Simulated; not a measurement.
# How AlP (F-43m) expands on warming, part 3 of 3

How much does AlP expand with temperature?

Experimental results on record:
- heat capacity C_P per formula unit 42 J/mol/K and bulk modulus 86 GPa near room temperature (given in “High-Throughput Prediction of Finite-Temperature Properties using the Quasi-Harmonic Approximation”, 2016, arXiv:1603.06924)

DFT RPBE, scalar-relativistic, plane waves, PAW.

So far, isothermal bulk modulus at 298 K (GPa): step 5 (phonons on strained cells, q-mesh 2×2×2) 76.0. The relaxed cell has a = 5.544 Å (conventional setting).

The database entry behind the starting cell differs from later determinations by our own check (0.1 to 0.3 % short, probably kX units), so it need not match the best structure at ambient conditions.

### 6. Phonons on strained cells, q-mesh 4×4×4

Thermal expansion follows from how the free energy of the vibrations (and of the electrons in a metal) changes with strain, so the program makes strained cells, their phonons and a fit in one run.

input.yaml reads:

```yaml
crystal:
  lattice:
    - [0.0, 2.7717537049, 2.7717537049]
    - [2.7717537049, 0.0, 2.7717537049]
    - [2.7717537049, 2.7717537049, 0.0]
  atoms:
    - { symbol: Al, position: [0.0, 0.0, 0.0] }
    - { symbol: P, position: [0.25, 0.25, 0.25] }
kpoints:
  mp_grid: { grid: [8, 8, 8] }
hamiltonian:
  xc: rpbe
scf:
  occupations: { method: fixed }
output:
  eigenvalues: true
phonons:
  method: dfpt
  qmesh: [4, 4, 4]
  temperatures: { t_max: 800.0, t_step: 50 }
  thermal_expansion: {}
```

Launch:

```console
$ dft run input.yaml --threads 2 --pin off --max-ram 5120MiB --backend cpu --events-out ev --progress --plain --runs-dir out
```

Numbers of over 12 decimals in the logs are rounded to 6 here.

What it wrote:

```text
[...]
Crystal: 2 atoms, lattice volume = 42.589 Å³
Basis set: ecut = 487.2 eV, 1037 PW (Γ), exchange–correlation on 60×60×60 points (8 copies of the dense FFT grid, shifted against one another)
Bands: 8, of which v1, the nominal top of the filled ones, is band 4 counted from 1 (3 counted from 0)
Symmetry: 24 space group operations
[...]
k-points: 29 of 512 (time reversal used)
[...]
SCF iter   1: F=—  HF=-1300.652297 eV  |F-HF|=—  |Δ(HF+E_count)|=         —  Δρ=1.72e-3  dr2=1.13e-3  ethr=1.77e-3  ⟨swp⟩=5.5  Hψ=1700  notcnv=0  defer=51
[...]
SCF iter   8: F=-1300.652001 eV  HF=-1300.652001 eV  |F-HF|=1.25e-11  |Δ(HF+E_count)|=  9.28e-11  Δρ=1.57e-7  dr2=1.69e-11  ethr=1.00e-12  ⟨swp⟩=8.4  Hψ=1985  notcnv=0
SCF 1 converged in 8 iterations: F = -1300.652001 eV  dr2 = 1.69e-11
[...]
relax step   1: F+E_penalty+E_count = -1300.65200051 eV  Δ(F+E_penalty+E_count) = +0.000e0 eV  max|allowed force component| = 1.758e-16 eV/Å  Δτ_max = 0.0000 Å  (8 SCF iters, accepted)
SCF converged after 8 iterations
Free energy (F): -1300.652001 eV
[...]
Internal energy: -1300.652001 eV  (E = F + TS)
E sigma→0 (E₀):  -1300.652001 eV
Fermi energy:    4.696763 eV
[...]
--- Stress (GPa, compression-positive) ---
        0.004371      -0.000000      -0.000000
        0.000000       0.004371       0.000000
        0.000000       0.000000       0.004371
  P = ⅓ Tr σ = 0.0044 GPa (0.044 kbar)
--- Band table (eV; the first three rows and the last of 29) ---
[...]
── thermal expansion: 3 new cells, 3 in all ──
thermal expansion: relaxation of cell 2
thermal expansion: relaxation of cell 3
── thermal expansion: 2 new cells, 5 in all ──
thermal expansion: relaxation of cell 4
thermal expansion: lower-state search of cell 4
thermal expansion: phonons of cell 4
thermal expansion: relaxation of cell 5
thermal expansion: phonons of cell 5
── thermal expansion: 5 new cells, 10 in all ──
thermal expansion: relaxation of cell 6
thermal expansion: relaxation of cell 7
thermal expansion: relaxation of cell 8
thermal expansion: relaxation of cell 9
thermal expansion: relaxation of cell 10
thermal expansion: phonons of cell 6
thermal expansion: phonons of cell 7
--- Relaxed structure (1 steps of the walk, 1 accepted, 0 SCFs on fresh bases) ---
  F+E_penalty+E_count = -1300.65200051 eV   max|allowed force component| = 1.758e-16 eV/Å
  atoms:
    - { symbol: Al, position: [0.0, 0.0, 0.0] }
    - { symbol: P, position: [0.25, 0.25, 0.25] }
--- Thermal expansion: 10 cells in 3 rounds, 0 GPa ---
  no lower state was reached at cell 4
  without vibrations: a 3.91992, b 3.91992, c 3.91992 Å, V 42.5910 Å³, B 78.96 GPa
  at 0 K: a 3.92677, b 3.92677, c 3.92677 Å, V 42.8144 Å³, B 77.62 GPa
  zero-point expansion: a +0.175, b +0.175, c +0.175, V +0.525 %
[...]
0.00    3.92677    3.92677    3.92677    42.8144 |    0.00    0.00    0.00    0.00 |    4.74 |     0.000     0.000 |    77.62    77.62
   100.00    3.92668    3.92668    3.92668    42.8117 |    0.06    0.06    0.06    0.17 |    7.45 |    17.263    17.263 |    77.48    77.48
   200.00    3.92726    3.92726    3.92726    42.8304 |    2.73    2.73    2.73    8.20 |   10.58 |    34.430    34.403 |    76.86    76.92
   298.15    3.92862    3.92862    3.92862    42.8750 |    4.15    4.15    4.15   12.46 |       - |    41.757    41.666 |    76.07    76.24
   350.00    3.92951    3.92951    3.92951    42.9042 |    4.58    4.58    4.58   13.75 |   13.15 |    43.811    43.682 |    75.63    75.85
   450.00    3.93143    3.93143    3.93143    42.9670 |    5.12    5.12    5.12   15.36 |   14.14 |    46.182    45.977 |    74.76    75.09
   550.00    3.93351    3.93351    3.93351    43.0354 |    5.46    5.46    5.46   16.39 |   14.86 |    47.500    47.218 |    73.87    74.32
   650.00    3.93571    3.93571    3.93571    43.1076 |    5.71    5.71    5.71   17.13 |   15.42 |    48.318    47.957 |    72.99    73.54
   750.00    3.93800    3.93800    3.93800    43.1829 |    5.91    5.91    5.91   17.72 |   15.89 |    48.872    48.430 |    72.10    72.75
   800.00    3.93917    3.93917    3.93917    43.2214 |    5.99    5.99    5.99   17.98 |   16.10 |    49.088    48.605 |    71.65    72.36
[...]
vibrations' free energy: its fit passes through its cells
  the electrons' free energy at temperature is not in it: every band gap is over 0.83 eV
  free energies summed between the sampled wave vectors
[...]
band gaps on the cells' k-points are 1.696 to 1.814 eV
```

Wall time 7.5 min (2 threads of Arm Neoverse V1, shared host); peak memory 0.83 GiB; 15 min of CPU time.

Numbers from this step:

```
volume expansion coefficient at 298 K            : 12.46 1e-6/K
C_P at 298 K                                     : 20.88 J/mol-atom/K
entropy at 298 K                                 : 21.37 J/mol-atom/K
isothermal bulk modulus at 298 K                 : 76.07 GPa
Grüneisen parameter at 298 K                     : 0.5873
volume at 298 K                                  : 21.44 Å³/atom
principal linear expansion coefficients at 298 K : 4.153, 4.153, 4.153 1e-6/K
```

Strained cells of the study; zero-point energy where phonons were solved; the pressures are stresses at a fixed cutoff and can carry an offset from the finite basis. Expansion cells, by row:

```tsv
cell	|a| (Å)	|b| (Å)	|c| (Å)	V (Å³/atom)	E - E_lowest (meV/atom)	pressure, compression positive (GPa)	gap (eV)	zero-point energy (meV/atom)
1	3.92	3.92	3.92	21.29	0	0	1.755	-
2	3.951	3.951	3.951	21.81	2.933	-1.795	1.8	-
3	3.889	3.889	3.889	20.79	3.066	1.985	1.707	-
4	3.92	3.92	3.92	21.3	0	-0.021	1.755	54.59
5	3.94	3.94	3.94	21.62	1.195	-1.164	1.784	53.77
6	3.929	3.929	3.929	21.45	0.271	-0.563	1.769	54.2
7	3.948	3.948	3.948	21.75	2.313	-1.602	1.795	53.44
8	3.881	3.881	3.881	20.67	4.735	2.493	1.696	-
9	3.901	3.901	3.901	20.98	1.154	1.197	1.726	-
10	3.961	3.961	3.961	21.98	5.13	-2.34	1.814	-
```

Quasi-harmonic; a, b, c are the run's own cell vectors. Expansion, by row:

```tsv
T (K)	a (Å)	b (Å)	c (Å)	alpha (deg)	beta (deg)	gamma (deg)	cell volume (Å³/cell)	alpha_a (1e-6/K)	alpha_b (1e-6/K)	alpha_c (1e-6/K)	alpha_V (1e-6/K)	C_P (J/mol-atom/K)	C_V (J/mol-atom/K)	S (J/mol-atom/K)	B_T (GPa)	B_S (GPa)	Grueneisen	extrapolation	fit error (1e-6/K)
0	3.927	3.927	3.927	60	60	60	42.81	0	0	0	0	0	0	0	77.62	77.62	-	0	0
50	3.927	3.927	3.927	60	60	60	42.81	-0.37	-0.37	-0.37	-1.11	2.773	2.773	1.013	77.61	77.61	-0.4	0	0
100	3.927	3.927	3.927	60	60	60	42.81	0.06	0.06	0.06	0.17	8.631	8.631	4.737	77.48	77.48	0.02	0	0
150	3.927	3.927	3.927	60	60	60	42.82	1.5	1.5	1.5	4.51	13.71	13.71	9.247	77.21	77.23	0.327	0	0
200	3.927	3.927	3.927	60	60	60	42.83	2.73	2.73	2.73	8.2	17.21	17.2	13.71	76.86	76.92	0.472	0	0.01
250	3.928	3.928	3.928	60	60	60	42.85	3.59	3.59	3.59	10.76	19.46	19.43	17.81	76.47	76.58	0.546	0	0.01
298.1	3.929	3.929	3.929	60	60	60	42.88	4.15	4.15	4.15	12.46	20.88	20.83	21.37	76.07	76.24	0.587	0	0.01
300	3.929	3.929	3.929	60	60	60	42.88	4.17	4.17	4.17	12.51	20.92	20.88	21.5	76.05	76.22	0.588	0	0.01
350	3.93	3.93	3.93	60	60	60	42.9	4.58	4.58	4.58	13.75	21.91	21.84	24.8	75.63	75.85	0.615	0	0.01
400	3.93	3.93	3.93	60	60	60	42.93	4.89	4.89	4.89	14.66	22.59	22.51	27.77	75.19	75.47	0.633	0	0.01
450	3.931	3.931	3.931	60	60	60	42.97	5.12	5.12	5.12	15.36	23.09	22.99	30.46	74.76	75.09	0.646	0	0.01
500	3.932	3.932	3.932	60	60	60	43	5.31	5.31	5.31	15.92	23.46	23.34	32.92	74.32	74.7	0.656	0	0.01
550	3.934	3.934	3.934	60	60	60	43.04	5.46	5.46	5.46	16.39	23.75	23.61	35.17	73.87	74.32	0.664	0	0.01
600	3.935	3.935	3.935	60	60	60	43.07	5.59	5.59	5.59	16.78	23.98	23.82	37.24	73.43	73.93	0.671	0	0.01
650	3.936	3.936	3.936	60	60	60	43.11	5.71	5.71	5.71	17.13	24.16	23.98	39.17	72.99	73.54	0.677	0	0.01
700	3.937	3.937	3.937	60	60	60	43.14	5.81	5.81	5.81	17.44	24.31	24.11	40.97	72.54	73.14	0.682	0	0.01
750	3.938	3.938	3.938	60	60	60	43.18	5.91	5.91	5.91	17.72	24.44	24.21	42.65	72.1	72.75	0.686	0	0.02
800	3.939	3.939	3.939	60	60	60	43.22	5.99	5.99	5.99	17.98	24.54	24.3	44.23	71.65	72.36	0.69	0	0.03
```

Expansion coefficient against temperature; values in 1e-6/K:

```tsv
temperature (K)	volume	principal 1
0	0	0
50	-1.11	-0.37
100	0.17	0.06
150	4.51	1.5
200	8.2	2.73
250	10.8	3.59
298	12.5	4.15
300	12.5	4.17
350	13.8	4.58
400	14.7	4.89
450	15.4	5.12
500	15.9	5.31
550	16.4	5.46
600	16.8	5.59
650	17.1	5.71
700	17.4	5.81
750	17.7	5.91
800	18.0	5.99
```

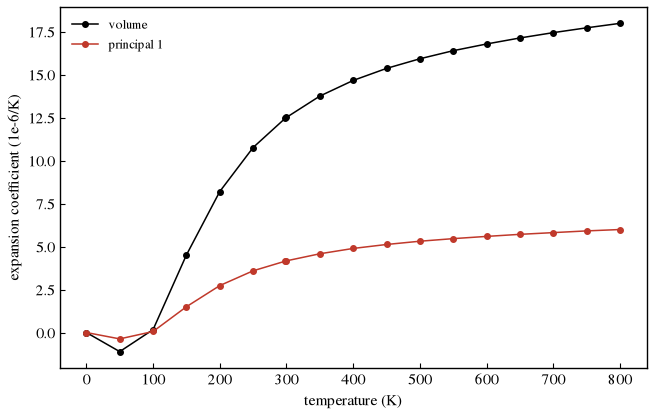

Expansion coefficient, plotted against temperature.

Changing the q-mesh (2×2×2 → 4×4×4) takes the volume expansion at 298 K from 10.1 to 12.5 × 10⁻⁶/K and B_T from 76.0 to 76.1 GPa.

### 7. What came out

```json
{"settings of these figures": "RPBE, 487.2 eV, k 8×8×8, q 4×4×4", "volume expansion coefficient at 298 K": "12.46 1e-6/K", "C_P at 298 K": "20.88 J/mol-atom/K", "entropy at 298 K": "21.37 J/mol-atom/K", "isothermal bulk modulus at 298 K": "76.07 GPa", "Grüneisen parameter at 298 K": "0.5873", "volume at 298 K": "21.44 Å³/atom", "principal linear expansion coefficients at 298 K": "4.153, 4.153, 4.153 1e-6/K"}
```

In words: Near room temperature AlP expands by 12.5 × 10⁻⁶/K in volume by RPBE, with C_P = 20.9 J/(mol K) per mole of atoms and B_T = 76.1 GPa. At low temperature the volume shrinks on warming, because modes with negative Grüneisen parameters outweigh the rest; the coefficient turns positive near 90 K. C_P at room temperature is 84 % of the classical 3R an atom, so the stiffest modes are still partly frozen out. A measured bulk modulus near room temperature is 86 GPa (arXiv:1603.06924); the calculated 76.1 GPa differs by -12 %. The table does not say whether its value is isothermal or adiabatic. A measured heat capacity per formula unit near room temperature is 42 J/mol/K (arXiv:1603.06924); the calculated 41.8 J/mol/K differs by -1 %. The expansion still moved strongly between the settings tried, so its convergence is not shown. Changing the q-mesh moves the volume expansion at 298 K between 10.1 and 12.5 × 10⁻⁶/K, while the CPU time spans a factor of 4.2. The interpolation has no quadrupole term, so branches near the zone centre are less sure, since this crystal has sites that are not centres of inversion. The PAW files were made for PBE and are used here under another functional, for which the program regenerates the frozen cores.

[Logs are printed without paths, hosts, clocks, repeated set-up lines and the standing remarks that a program may print on its own settings, such as how far it seeks lower states.]

[Hosts, paths, dates, database ids (printed as entryN), source tags and the programs' standing remarks are cut or masked in the printed files.]

[A step with changed settings may run another functional than the one named; its input shows which.]
